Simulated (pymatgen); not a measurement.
# X-ray and neutron powder patterns of GaSb

GaSb (space group Immm, No. 71), with a = 3.112 Å, b = 5.350 Å and c = 5.787 Å (computed by DFT). The two patterns below are simulations from the same structure, for Cu Kα radiation (1.5418 Å) and neutrons of 1.622 Å (without magnetic scattering). The axis Q = 4π sin θ/λ doesn’t depend on the wavelength, so lines of the same planes stand at the same place.

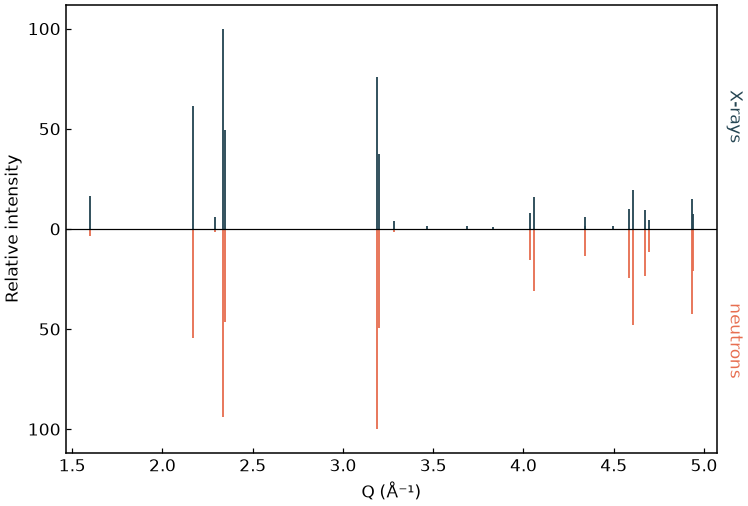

In the range that both cover, (110) (d = 2.690 Å) is the strongest line with X-rays and (112) (d = 1.970 Å) with neutrons. (132) goes from 20 % with X-rays to 48 % with neutrons. X-rays scatter from electrons, so Sb with 51 of them outweighs Ga with 31, and the atoms' scattering falls off towards high Q. Neutrons scatter from nuclei, without such a fall-off, and with scattering lengths that have nothing to do with the number of electrons: 5.6 fm for Sb and 7.3 fm for Ga. The X-ray pattern was computed with B factors of 0.8 to 0.9 Å², the neutron pattern with B factors of 0.8 to 0.9 Å². Both patterns are scaled to their strongest line in the range shown; lines under about 1 % are missing. This is not the usual form of GaSb, which has the space group F4̄3m.

What the underlying runs cost (pymatgen, GaSb), all on 1 thread of Arm Neoverse V1, shared host:

| run | wall time |
| --- | --- |
| X-ray powder pattern | 1.4 s |
| neutron powder pattern | 1.6 s |
